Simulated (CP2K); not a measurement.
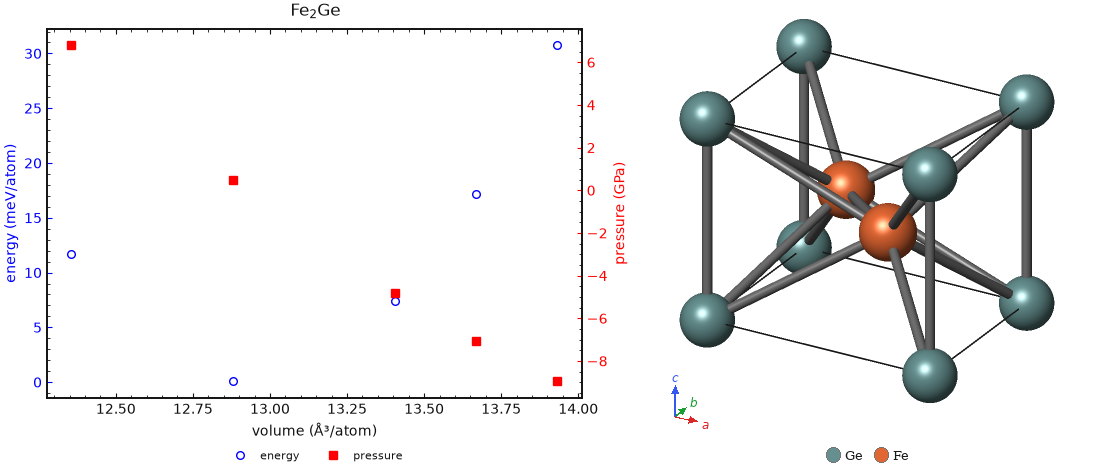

The figure shows the energy and pressure against volume for Fe₂Ge, space group P6/mmm (No. 191). The conventional cell is drawn beside the plot.

Cell as given: a = 4.164 Å, b = 4.164 Å, c = 2.626 Å, α = 90.00°, β = 90.00°, γ = 120.00°; 3 atoms.

Calculation (CP2K 2026.2): DFT in Gaussian orbitals with a plane-wave density, collinear spins; energies at scaled volumes of the given cell, shape and fractions fixed, counted from the fit's minimum, third-order Birch-Murnaghan fit. Level: PBEsol, collinear spin.

- k mesh: 7×7×10
- occupations: Fermi–Dirac
- smearing width: 0.05 eV
- potentials: GTH PBE with UZH TZVP basis
- density cutoff: 6803 eV
- program settings: ngrids 4, basis sets Ge TZVP-MOLOPT-PBE-GTH-q4, basis sets Fe TZVP-MOLOPT-PBE-GTH-q16, cutoff ry 500 Ry, rel cutoff ry 60 Ry

The points at volume 12.62 Å³/atom and 13.14 Å³/atom are left out of the plot. What values does the calculation give there?

```csv
volume (Å³/atom),energy (meV/atom),pressure (GPa)
12.62,3.31,3.52
13.14,1.58,-2.28
```

Note: shape and atomic fractions are frozen while scaling, which makes layered, chain and framework solids too stiff.

Timing: the PBEsol equation of state behind this (3 atoms in its input) needed 27 min of wall time on one thread of Arm Neoverse V2. The host was shared with other jobs.
